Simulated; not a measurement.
# Counting the atoms in a cell of Mg₂Si

Mg₂Si (space group Fm3̄m, No. 225); a = 6.420 Å. This is the relaxed structure, by RPBE.

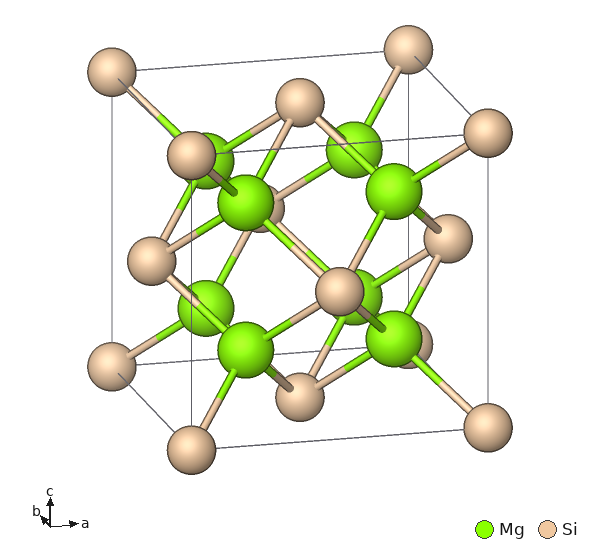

The picture shows more atoms than one cell owns: a corner is shared by eight cells, an edge by four and a face by two. That gives:

| element | place | drawn | share of each | atoms |
| --- | --- | --- | --- | --- |
| Mg | inside | 8 | 1 | 8 |
| Si | at a corner | 8 | 1/8 | 1 |
| Si | on a face | 6 | 1/2 | 3 |

So the cell holds 8 Mg and 4 Si, which is four formula units of Mg₂Si.

Its volume is 264.66 Å³ and the atoms in it weigh 306.78 u, so the density is 306.78 × 1.6605 / 264.66 = 1.92 g/cm³.

Measured cost: 3.5 s on 4 threads of Arm Neoverse V1, shared host (cell relaxation, RPBE, Mg2Si, 3 atoms, k-mesh 10×10×10, cutoff 420 eV).
